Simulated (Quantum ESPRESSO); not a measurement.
# Energy of Co against its magnetic moment

Cobalt (Co) (space group P6₃/mmc, No. 194), with a = 2.507 Å and c = 4.070 Å. The total spin moment was held at a series of values (the cell holds 2 atoms), computed with PBE in Quantum ESPRESSO (a plane-wave cutoff of 544 eV and 12 × 12 × 12 k-points). The second plot shows the slope dE/dM, which is the magnetic field needed to hold each moment (1 meV/μB is 17.3 T). Energies count from the state without a moment.

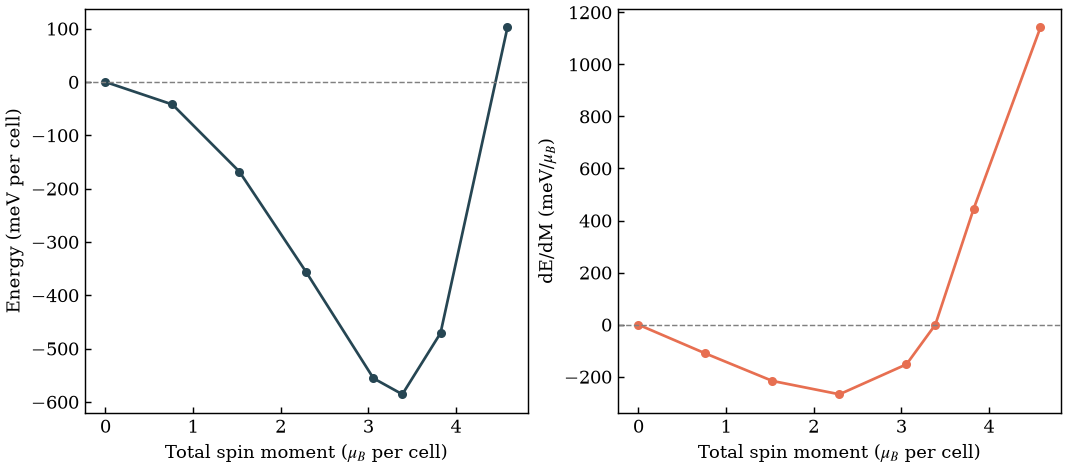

The energy falls as soon as a moment forms, so the state without spin is unstable, as by Stoner's criterion. A run with a free moment settles at 3.39 μB per cell, where the slope vanishes. The lowest point of the curve is 586 meV below the state without spin. Holding 4.59 μB would take about 20000 T, far more than any laboratory magnet gives. The real crystal is a ferromagnet.

Wall times in the study that this comes from, which may hold more runs than are used here (Quantum ESPRESSO's pw.x, SCF, PBE, spin-polarised, Co, 2 atoms, k-mesh 12×12×12, cutoff 544.2 eV): 8 runs, 15 to 18 s each, on 2 MPI ranks of Intel Xeon 6975P-C (Granite Rapids), shared host.

[This study's Quantum ESPRESSO runs used version 7.5.]
